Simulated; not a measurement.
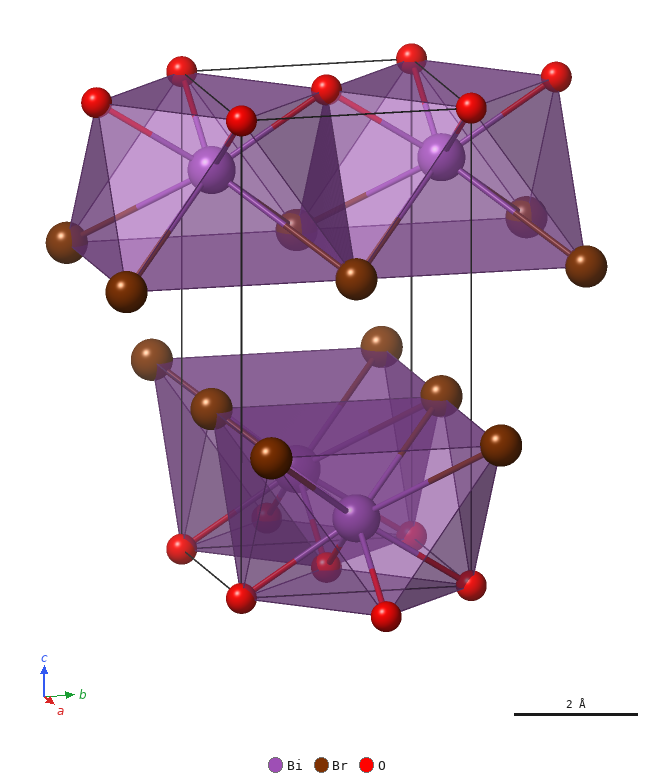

Fig. 1: The starting structure (polyhedral view of the cell of the calculation, seen slightly off an axis; polyhedra are completed across the faces of the cell). An atom can appear more than once, as a periodic image.

Geometry relaxation of BiBrO (part 1 of 2)

The run: geometry relaxation of BiBrO (6 atoms in the cell). Method and program: DFT r2SCAN, scalar-relativistic, plane waves, PAW, no spin polarisation.

The structure derives from an entry of the Crystallography Open Database. It belongs to a series of runs on one base structure; here: volume × 0.91, shape and atoms relaxed.

The input
```yaml
crystal:
  lattice:
    - [3.8730815898, 0.0, 0.0]
    - [0.0, 3.8730815898, 0.0]
    - [0.0, 0.0, 7.9729099647]
  atoms:
    - { symbol: Bi, position: [0.0, 0.5, 0.1544110212] }
    - { symbol: Bi, position: [0.5, 0.0, 0.8455889788] }
    - { symbol: Br, position: [0.0, 0.5, 0.65497799] }
    - { symbol: Br, position: [0.5, 0.0, 0.34502201] }
    - { symbol: O, position: [0.0, 0.0, 0.0] }
    - { symbol: O, position: [0.5, 0.5, 0.0] }
basis:
  ecutwfc: 500
kpoints:
  mp_grid: { grid: [6, 6, 4] }
hamiltonian:
  xc: r2scan
scf:
  occupations: { method: gaussian, width: 0.02 }
output:
  forces: true
  stress: true
  eigenvalues: true
  write_density: true
  write_potential: true
  elf: true
  volumetric_format: npy
relax:
  adjacent_minimum: "off"
  f_tol: 0.01
  max_steps: 30
  cell: { stress_tol: 0.1, fix: [volume] }
```

Launched with:
```bash
dft run input.yaml --threads 2 --pin off --max-ram 5120MiB --backend cpu --events-out ev --progress --plain --runs-dir out
```

Log
```
Engine: dft, x86_64-unknown-linux-gnu
Pseudopotentials: kind: paw
Pseudopotential: Bi, paw, valence charge 15, recommended cutoff 500 eV (meta_gga), Bi.paw
Pseudopotential: Br, paw, valence charge 7, recommended cutoff 500 eV (meta_gga), Br.paw
Pseudopotential: O, paw, valence charge 6, recommended cutoff 500 eV (meta_gga), O.paw
Functional definition: r2SCAN
  parameter k0 = 0.174
  parameter k1 = 0.065
  parameter a1 = 4.9479
  exchange = r2scan_x(k0 = k0, k1 = k1, a1 = a1)
  correlation = r2scan_c
Crystal: 6 atoms, lattice volume = 119.600 Å³
Basis set: ecut = 500 eV, 3001 PW (Γ), exchange–correlation on 120×120×240 points (64 copies of the dense FFT grid, shifted against one another)
Bands: 34, of which v1, the nominal top of the filled ones, is band 28 counted from 1 (27 counted from 0)
Symmetry: 16 space group operations
Space group: P4/nmm (ITA 129), of the structure as read, at distance tolerance 4.9e-5 Å
k-points: 30 of 144
Non-local potential: Bi, projectors of the file, l = 0: 2, l = 1: 2, l = 2: 2, l = 3: 2
Non-local potential: Br, projectors of the file, l = 0: 2, l = 1: 2, l = 2: 2
Non-local potential: O, projectors of the file, l = 0: 2, l = 1: 2, l = 2: 1
PAW form: soft (Blöchl's): semilocal exchange-correlation on the pseudo side does not see the compensation charge
PAW frozen core: Bi, regenerated for the run's functional (the file was generated under x = pbe(κ = 0.804, μ = 0.2195149727645171), c = pbe(β = 0.06672455060314922))
PAW frozen core: Br, regenerated for the run's functional (the file was generated under x = pbe(κ = 0.804, μ = 0.2195149727645171), c = pbe(β = 0.06672455060314922))
PAW frozen core: O, regenerated for the run's functional (the file was generated under x = pbe(κ = 0.804, μ = 0.2195149727645171), c = pbe(β = 0.06672455060314922))
PAW one-centre angular grid: Bi, 590 points (default); XC on 160 Gauss nodes
PAW one-centre angular grid: Br, 302 points (default); XC on 160 Gauss nodes
PAW one-centre angular grid: O, 302 points (default); XC on 160 Gauss nodes
Initial density: superposition of atomic densities (neutral atoms: chi_scale 0, normalization atom), corrected by the library's trained network
Initial wavefunctions: pseudopotential atomic-orbital guess
Functional: x = r2scan, c = r2scan; τ floored in thin density (d = 2e-4 eV/Å³)
SCF iter   1: F=—  HF=-31547.044661 eV  |F-HF|=—  |Δ(HF+E_count)|=         —  Δρ=6.41e-3  dr2=5.71e-2  dr2_τ=1.32e-1  ethr=1.77e-3  ⟨swp⟩=7.2  Hψ=4662  notcnv=0
preconditioner: auto → Resta (q_TF=auto, 2.404 Å⁻¹)  ε∞=3.1  [insulator: Δε(μ)=2.634 eV  Ē_g=17.604 eV  σ=0.020 eV  W_gap=1.00  n_scr=30 (ndim 8)  ℏωp=25.4 eV  f_vac=0.001  D(μ)=0.00/eV (n_scr^D=0)  ε∞_Penn≈3.1]
SCF iter   2: F=—  HF=-31547.126601 eV  |F-HF|=—  |Δ(HF+E_count)|=   8.19e-2  Δρ=3.57e-3  dr2=1.06e-2  dr2_τ=1.19e-3  ethr=1.02e-4  ⟨swp⟩=2.0  Hψ=1926  notcnv=0  defer=54
SCF iter   3: F=—  HF=-31547.127177 eV  |F-HF|=—  |Δ(HF+E_count)|=   5.76e-4  Δρ=9.66e-4  dr2=1.06e-3  dr2_τ=1.33e-4  ethr=1.89e-5  ⟨swp⟩=2.5  Hψ=1599  notcnv=0  defer=54
SCF iter   4: F=—  HF=-31547.127291 eV  |F-HF|=—  |Δ(HF+E_count)|=   1.15e-4  Δρ=4.26e-4  dr2=2.26e-4  dr2_τ=2.08e-5  ethr=1.89e-6  ⟨swp⟩=2.1  Hψ=1516  notcnv=0  defer=54
SCF iter   5: F=—  HF=-31547.127270 eV  |F-HF|=—  |Δ(HF+E_count)|=   2.14e-5  Δρ=9.54e-5  dr2=7.19e-6  dr2_τ=7.31e-7  ethr=4.03e-7  ⟨swp⟩=2.5  Hψ=1338  notcnv=0  defer=54
SCF iter   6: F=—  HF=-31547.127280 eV  |F-HF|=—  |Δ(HF+E_count)|=   1.03e-5  Δρ=1.65e-5  dr2=2.19e-7  dr2_τ=2.55e-8  ethr=1.28e-8  ⟨swp⟩=2.7  Hψ=1549  notcnv=0  defer=54
SCF iter   7: F=-31547.127280 eV  HF=-31547.127280 eV  |F-HF|=6.88e-9  |Δ(HF+E_count)|=   2.12e-7  Δρ=3.16e-6  dr2=9.26e-9  dr2_τ=6.61e-10  ethr=1.79e-10  ⟨swp⟩=15.4  Hψ=8893  notcnv=0
SCF 1 converged in 7 iterations: F = -31547.127280 eV  dr2 = 9.26e-9
  greatest PAW one-centre occupation: 0.990 electrons in one spin orbital (limit 2), on the Bi atom at site 1 (counted from 0), in its partial waves of l = 2
relax step   1: F+E_penalty+E_count = -31547.12728037 eV  Δ(F+E_penalty+E_count) = +0.000e0 eV  max|allowed force component| = 3.962e-1 eV/Å  Δτ_max = 0.0000 Å  P = +5.164 GPa  Ω = 119.600 Å³  fix = [volume]  reactions: volume +5.164 GPa  (7 SCF iters, dr2 threshold 1.00e-7 eV, accepted)
Basis set: ecut = 500 eV, 3045 PW (Γ), exchange–correlation on 120×120×240 points (64 copies of the dense FFT grid, shifted against one another)
Initial density: handed on by an earlier stage of this run
Initial wavefunctions: those handed on with the density
iter 1 solved again at ethr=4.09e-5 eV; its pass at ethr=3.10e-3 eV (dr2=2.29e-2 eV) is discarded
SCF iter   1: F=—  HF=-31547.055264 eV  |F-HF|=—  |Δ(HF+E_count)|=         —  Δρ=5.00e-3  dr2=2.21e-2  dr2_τ=2.09e-1  ethr=4.09e-5  ⟨swp⟩=2.2  Hψ=5577  notcnv=0
preconditioner: auto → Resta (q_TF=auto, 2.404 Å⁻¹)  ε∞=3.1  [insulator: Δε(μ)=2.652 eV  Ē_g=17.418 eV  σ=0.020 eV  W_gap=1.00  n_scr=30 (ndim 8)  ℏωp=25.4 eV  f_vac=0.000  D(μ)=0.00/eV (n_scr^D=0)  ε∞_Penn≈3.1]
SCF iter   2: F=—  HF=-31547.141961 eV  |F-HF|=—  |Δ(HF+E_count)|=   8.67e-2  Δρ=1.87e-3  dr2=5.55e-3  dr2_τ=1.97e-4  ethr=3.95e-5  ⟨swp⟩=3.0  Hψ=2220  notcnv=0
SCF iter   3: F=—  HF=-31547.141807 eV  |F-HF|=—  |Δ(HF+E_count)|=   1.54e-4  Δρ=1.30e-3  dr2=1.36e-3  dr2_τ=1.10e-4  ethr=9.91e-6  ⟨swp⟩=2.0  Hψ=1281  notcnv=0
SCF iter   4: F=—  HF=-31547.142407 eV  |F-HF|=—  |Δ(HF+E_count)|=   6.00e-4  Δρ=7.52e-4  dr2=5.04e-4  dr2_τ=7.91e-5  ethr=2.43e-6  ⟨swp⟩=2.0  Hψ=1741  notcnv=0
SCF iter   5: F=—  HF=-31547.142308 eV  |F-HF|=—  |Δ(HF+E_count)|=   9.90e-5  Δρ=1.64e-4  dr2=6.07e-5  dr2_τ=1.64e-6  ethr=9.00e-7  ⟨swp⟩=2.0  Hψ=1521  notcnv=0
SCF iter   6: F=—  HF=-31547.142310 eV  |F-HF|=—  |Δ(HF+E_count)|=   2.07e-6  Δρ=3.78e-5  dr2=1.10e-6  dr2_τ=9.46e-8  ethr=1.08e-7  ⟨swp⟩=3.0  Hψ=1932  notcnv=0
SCF iter   7: F=-31547.142311 eV  HF=-31547.142311 eV  |F-HF|=1.48e-8  |Δ(HF+E_count)|=   5.81e-7  Δρ=6.21e-6  dr2=4.06e-8  dr2_τ=3.41e-9  ethr=1.07e-9  ⟨swp⟩=12.7  Hψ=9319  notcnv=0
SCF 2 converged in 7 iterations: F = -31547.142311 eV  dr2 = 4.06e-8
  Residual-converged pass: ⟨swp⟩=1.0  Hψ=1140  notcnv=0  max |occ|·‖R‖ = 6.9e-9 eV (tolerance 1.0e-8 eV)  dr2=4.06e-8  dr2_τ=3.41e-9  dr2_onsite=4.13e-9  max |Δocc| = 0.0e0
relax step   2: F+E_penalty+E_count = -31547.14231069 eV  Δ(F+E_penalty+E_count) = -1.503e-2 eV  max|allowed force component| = 3.347e-1 eV/Å  Δτ_max = 0.0638 Å  P = +2.673 GPa  Ω = 119.600 Å³  energy of the carried Pulay correction = +1.279e-17 eV  fix = [volume]  reactions: volume +2.673 GPa  (7 SCF iters, dr2 threshold 6.00e-7 eV, accepted)
Basis set: ecut = 500 eV, 3021 PW (Γ), exchange–correlation on 120×120×240 points (64 copies of the dense FFT grid, shifted against one another)
iter 1 solved again at ethr=5.40e-6 eV; its pass at ethr=3.10e-3 eV (dr2=3.02e-3 eV) is discarded
SCF iter   1: F=—  HF=-31547.136378 eV  |F-HF|=—  |Δ(HF+E_count)|=         —  Δρ=1.95e-3  dr2=3.06e-3  dr2_τ=2.07e-2  ethr=5.40e-6  ⟨swp⟩=2.3  Hψ=5483  notcnv=0
preconditioner: auto → Resta (q_TF=auto, 2.404 Å⁻¹)  ε∞=3.1  [insulator: Δε(μ)=2.569 eV  Ē_g=17.464 eV  σ=0.020 eV  W_gap=1.00  n_scr=28 (ndim 8)  ℏωp=25.4 eV  f_vac=0.001  D(μ)=0.00/eV (n_scr^D=0)  ε∞_Penn≈3.1]
SCF iter   2: F=—  HF=-31547.151303 eV  |F-HF|=—  |Δ(HF+E_count)|=   1.49e-2  Δρ=7.98e-4  dr2=9.09e-4  dr2_τ=2.62e-5  ethr=5.40e-6  ⟨swp⟩=2.3  Hψ=2051  notcnv=0
SCF iter   3: F=—  HF=-31547.151248 eV  |F-HF|=—  |Δ(HF+E_count)|=   5.51e-5  Δρ=4.80e-4  dr2=2.03e-4  dr2_τ=1.42e-5  ethr=1.62e-6  ⟨swp⟩=1.7  Hψ=1206  notcnv=0
SCF iter   4: F=—  HF=-31547.151283 eV  |F-HF|=—  |Δ(HF+E_count)|=   3.51e-5  Δρ=2.48e-4  dr2=6.31e-5  dr2_τ=9.06e-6  ethr=3.63e-7  ⟨swp⟩=2.0  Hψ=1560  notcnv=0
SCF iter   5: F=—  HF=-31547.151274 eV  |F-HF|=—  |Δ(HF+E_count)|=   8.97e-6  Δρ=8.08e-5  dr2=9.74e-6  dr2_τ=8.17e-7  ethr=1.13e-7  ⟨swp⟩=2.0  Hψ=1545  notcnv=0
SCF iter   6: F=—  HF=-31547.151274 eV  |F-HF|=—  |Δ(HF+E_count)|=   1.30e-8  Δρ=2.16e-5  dr2=6.95e-7  dr2_τ=1.75e-8  ethr=1.74e-8  ⟨swp⟩=2.6  Hψ=1489  notcnv=0
SCF iter   7: F=-31547.151274 eV  HF=-31547.151274 eV  |F-HF|=1.12e-9  |Δ(HF+E_count)|=   1.08e-7  Δρ=2.92e-6  dr2=1.01e-8  dr2_τ=5.82e-10  ethr=1.07e-9  ⟨swp⟩=11.4  Hψ=8395  notcnv=0
SCF 3 converged in 7 iterations: F = -31547.151274 eV  dr2 = 1.01e-8
relax step   3: F+E_penalty+E_count = -31547.15127404 eV  Δ(F+E_penalty+E_count) = -8.963e-3 eV  max|allowed force component| = 2.201e-2 eV/Å  Δτ_max = 0.0169 Å  P = +3.189 GPa  Ω = 119.600 Å³  energy of the carried Pulay correction = +2.558e-17 eV  fix = [volume]  reactions: volume +3.189 GPa  (7 SCF iters, dr2 threshold 6.00e-7 eV, accepted)
iter 1 solved again at ethr=4.77e-8 eV; its pass at ethr=3.10e-3 eV (dr2=2.67e-5 eV) is discarded
SCF iter   1: F=—  HF=-31547.151193 eV  |F-HF|=—  |Δ(HF+E_count)|=         —  Δρ=1.31e-4  dr2=2.67e-5  dr2_τ=4.90e-4  ethr=4.77e-8  ⟨swp⟩=3.0  Hψ=5217  notcnv=0
preconditioner: auto → Resta (q_TF=auto, 2.404 Å⁻¹)  ε∞=3.1  [insulator: Δε(μ)=2.577 eV  Ē_g=17.467 eV  σ=0.020 eV  W_gap=1.00  n_scr=28 (ndim 8)  ℏωp=25.4 eV  f_vac=0.001  D(μ)=0.00/eV (n_scr^D=0)  ε∞_Penn≈3.1]
SCF iter   2: F=—  HF=-31547.151344 eV  |F-HF|=—  |Δ(HF+E_count)|=   1.51e-4  Δρ=7.17e-5  dr2=5.67e-6  dr2_τ=3.39e-7  ethr=4.76e-8  ⟨swp⟩=2.0  Hψ=1510  notcnv=0
SCF iter   3: F=—  HF=-31547.151344 eV  |F-HF|=—  |Δ(HF+E_count)|=   2.45e-7  Δρ=3.84e-5  dr2=1.85e-6  dr2_τ=2.78e-7  ethr=1.01e-8  ⟨swp⟩=2.0  Hψ=1560  notcnv=0
SCF iter   4: F=—  HF=-31547.151344 eV  |F-HF|=—  |Δ(HF+E_count)|=   1.28e-7  Δρ=1.13e-5  dr2=1.70e-7  dr2_τ=1.29e-8  ethr=3.31e-9  ⟨swp⟩=2.1  Hψ=1349  notcnv=0
SCF iter   5: F=-31547.151344 eV  HF=-31547.151344 eV  |F-HF|=1.34e-8  |Δ(HF+E_count)|=   7.56e-8  Δρ=4.69e-6  dr2=1.92e-8  dr2_τ=1.35e-9  ethr=5.40e-11  ⟨swp⟩=7.6  Hψ=7358  notcnv=0
SCF 4 converged in 5 iterations: F = -31547.151344 eV  dr2 = 1.92e-8
relax step   4: F+E_penalty+E_count = -31547.15134363 eV  Δ(F+E_penalty+E_count) = -6.959e-5 eV  max|allowed force component| = 1.104e-2 eV/Å  Δτ_max = 0.0057 Å  P = +3.214 GPa  Ω = 119.600 Å³  energy of the carried Pulay correction = -6.396e-18 eV  fix = [volume]  reactions: volume +3.214 GPa  (5 SCF iters, dr2 threshold 3.03e-8 eV, accepted)
iter 1 solved again at ethr=6.33e-9 eV; its pass at ethr=3.10e-3 eV (dr2=3.55e-6 eV) is discarded
SCF iter   1: F=—  HF=-31547.151350 eV  |F-HF|=—  |Δ(HF+E_count)|=         —  Δρ=4.58e-5  dr2=3.45e-6  dr2_τ=5.56e-5  ethr=6.33e-9  ⟨swp⟩=3.4  Hψ=4816  notcnv=0
preconditioner: auto → Resta (q_TF=auto, 2.404 Å⁻¹)  ε∞=3.1  [insulator: Δε(μ)=2.579 eV  Ē_g=17.466 eV  σ=0.020 eV  W_gap=1.00  n_scr=28 (ndim 8)  ℏωp=25.4 eV  f_vac=0.001  D(μ)=0.00/eV (n_scr^D=0)  ε∞_Penn≈3.1]
SCF iter   2: F=—  HF=-31547.151367 eV  |F-HF|=—  |Δ(HF+E_count)|=   1.71e-5  Δρ=2.47e-5  dr2=6.24e-7  dr2_τ=4.78e-8  ethr=6.16e-9  ⟨swp⟩=2.0  Hψ=1506  notcnv=0
SCF iter   3: F=—  HF=-31547.151367 eV  |F-HF|=—  |Δ(HF+E_count)|=   6.66e-8  Δρ=1.17e-5  dr2=1.81e-7  dr2_τ=2.78e-8  ethr=1.11e-9  ⟨swp⟩=2.0  Hψ=1560  notcnv=0
SCF iter   4: F=—  HF=-31547.151367 eV  |F-HF|=—  |Δ(HF+E_count)|=   1.95e-8  Δρ=3.77e-6  dr2=1.61e-8  dr2_τ=1.43e-9  ethr=3.24e-10  ⟨swp⟩=2.0  Hψ=1319  notcnv=0
SCF iter   5: F=-31547.151367 eV  HF=-31547.151367 eV  |F-HF|=9.28e-10  |Δ(HF+E_count)|=   4.16e-9  Δρ=1.38e-6  dr2=1.64e-9  dr2_τ=1.25e-10  ethr=1.36e-11  ⟨swp⟩=8.6  Hψ=6427  notcnv=0
SCF 5 converged in 5 iterations: F = -31547.151367 eV  dr2 = 1.64e-9
relax step   5: F+E_penalty+E_count = -31547.15136676 eV  Δ(F+E_penalty+E_count) = -2.314e-5 eV  max|allowed force component| = 9.632e-5 eV/Å  Δτ_max = 0.0019 Å  P = +3.205 GPa  Ω = 119.600 Å³  fix = [volume]  reactions: volume +3.205 GPa  (5 SCF iters, dr2 threshold 7.62e-9 eV, accepted)
Initial wavefunctions: pseudopotential atomic-orbital guess (no wavefunctions were taken with the density)
iter 1 solved again at ethr=3.15e-7 eV; its pass at ethr=3.10e-3 eV (dr2=1.77e-4 eV) is discarded
SCF iter   1: F=—  HF=-31547.150829 eV  |F-HF|=—  |Δ(HF+E_count)|=         —  Δρ=2.51e-4  dr2=1.44e-6  dr2_τ=8.85e-7  ethr=3.15e-7  ⟨swp⟩=4.3  Hψ=7892  notcnv=0
SCF iter   2: F=—  HF=-31547.151279 eV  |F-HF|=—  |Δ(HF+E_count)|=   4.50e-4  Δρ=1.27e-4  dr2=3.66e-7  dr2_τ=8.45e-6  ethr=2.58e-9  ⟨swp⟩=2.5  Hψ=1819  notcnv=0
SCF iter   3: F=—  HF=-31547.151403 eV  |F-HF|=—  |Δ(HF+E_count)|=   1.24e-4  Δρ=1.89e-6  dr2=4.01e-9  dr2_τ=8.08e-10  ethr=6.53e-10  ⟨swp⟩=2.3  Hψ=1645  notcnv=0
SCF iter   4: F=—  HF=-31547.151403 eV  |F-HF|=—  |Δ(HF+E_count)|=   1.04e-8  Δρ=1.00e-6  dr2=9.97e-10  dr2_τ=1.15e-10  ethr=1.00e-12  ⟨swp⟩=9.9  Hψ=7131  notcnv=0
SCF iter   5: F=-31547.151403 eV  HF=-31547.151403 eV  |F-HF|=5.82e-11  |Δ(HF+E_count)|=  8.44e-10  Δρ=4.76e-7  dr2=2.11e-10  dr2_τ=3.30e-11  ethr=1.00e-12  ⟨swp⟩=5.8  Hψ=6105  notcnv=0
SCF 6 converged in 5 iterations: F = -31547.151403 eV  dr2 = 2.11e-10
relax step   6: F+E_penalty+E_count = -31547.15140285 eV  Δ(F+E_penalty+E_count) = -3.608e-5 eV  max|allowed force component| = 6.198e-5 eV/Å  Δτ_max = 0.0000 Å  P = +3.204 GPa  Ω = 119.600 Å³  fix = [volume]  reactions: volume +3.204 GPa  stress off target by 3.20e-3 GPa on what of the cell is left free  SCF on the basis re-selected at this cell (its energy is not comparable with the rows above)  (5 SCF iters)
```

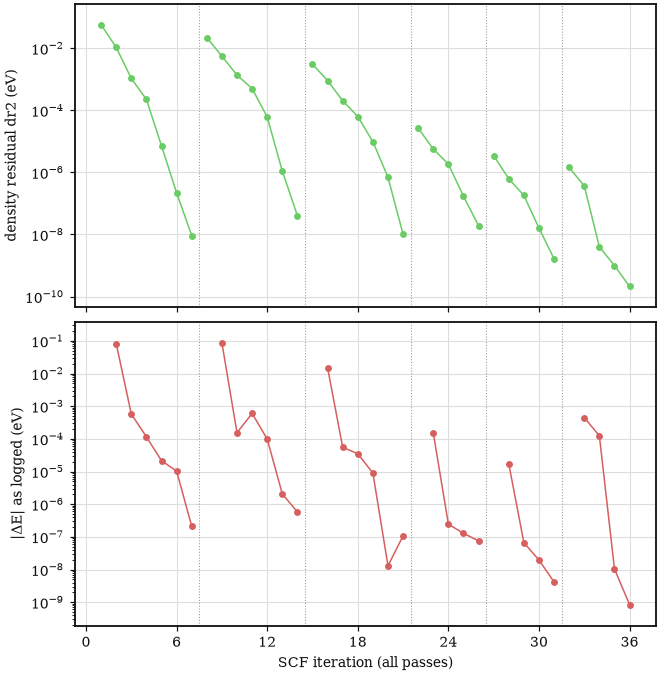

Fig. 2: Convergence of the self-consistent field: density residual dr2 and size of the energy change against the SCF iteration. The dotted lines part the SCF passes of the relaxation: geometry steps, rejected trials and re-solves on a re-selected basis. The 6 passes take 5 to 7 iterations each, 36 in all.

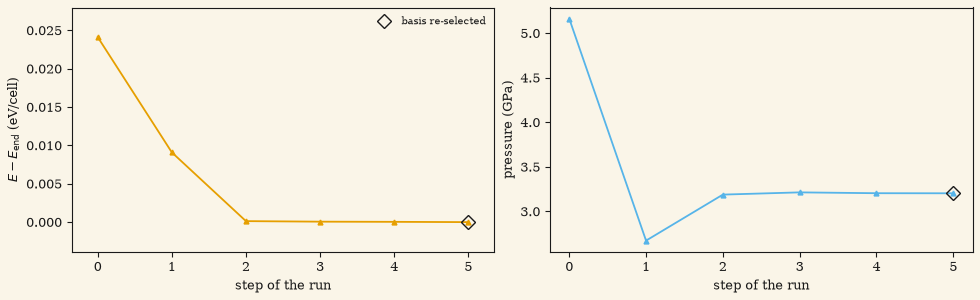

Fig. 3: Progress of the relaxation, step by step (the first geometry is step 0 here and step 1 in the log).
